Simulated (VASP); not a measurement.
# Where the states of PbS lie

Galena (PbS) (space group Fm3̄m, No. 225), a = 5.944 Å. Computed with r²SCAN+rVV10 in VASP (10 × 10 × 10 k-points). The cell was relaxed with r²SCAN+rVV10. Zero is the top of the valence band.

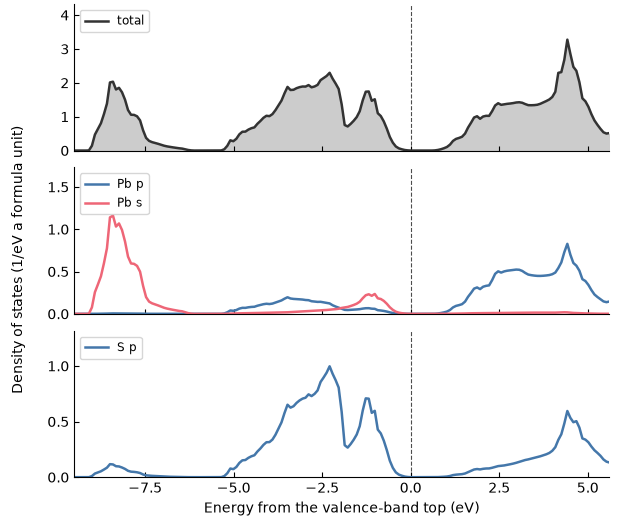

A gap of 0.60 eV parts the filled from the empty states on this mesh. The filled states reach without a break from zero down to about −5.3 eV and hold 6 electrons a formula unit; taken together they are mainly S p (about 40 %). Below them, between −9.0 and −6.3 eV, lie states for 2 electrons: mostly Pb s (about 55 %). The run's other 12 electrons a formula unit lie deeper. Gaps from r²SCAN tend to be too small. The curves by orbital and the shares of the total count only what lies inside spheres round the atoms; the rest lies between them. Spin–orbit coupling is left out; with Pb in the crystal it would split and shift some of these bands, gaps included.

Cost of the run (VASP, SCF and DOS, r2SCAN+rVV10, PbS, 2 atoms, k-mesh 10×10×10, cutoff 400 eV): 2 min of wall time on 2 MPI ranks of AMD EPYC 7R43 (Zen 3), shared host.
